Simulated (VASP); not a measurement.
# LaZnSbO: electron bands, by element

LaZnSbO, tetragonal, space group P4/nmm (No. 129), a = 4.189 Å and c = 9.535 Å. Computed with LDA in VASP (7 × 7 × 3 k-points). The size of the dots shows how much of each state lies on each element, as shares of the weight projected on atoms.

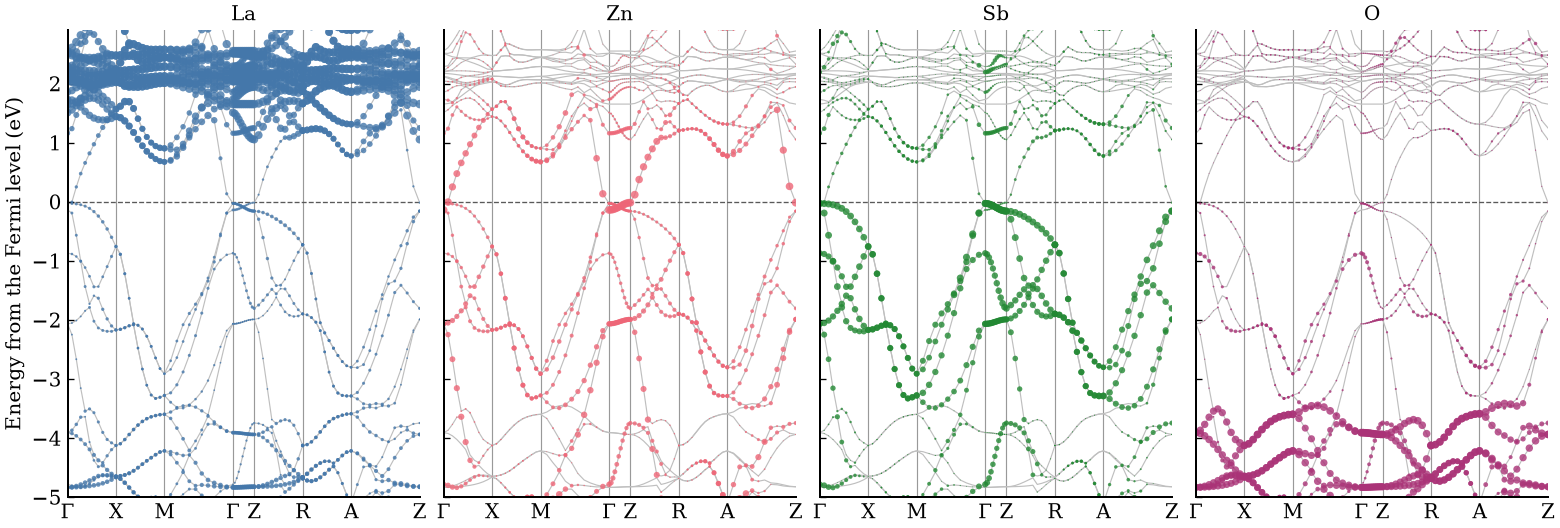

Within 0.3 eV of the Fermi level the states on these lines have 50 % of their weight on Sb, 34 % on Zn, 13 % on La and 3 % on O. The run leaves out spin–orbit coupling, which for Sb splits and shifts bands noticeably.

Run time: 77 s on 8 MPI ranks of Intel Xeon 6975P-C (Granite Rapids), shared host (VASP, SCF and bands, LDA, LaZnSbO, 8 atoms, k-mesh 7×7×3, cutoff 520 eV).
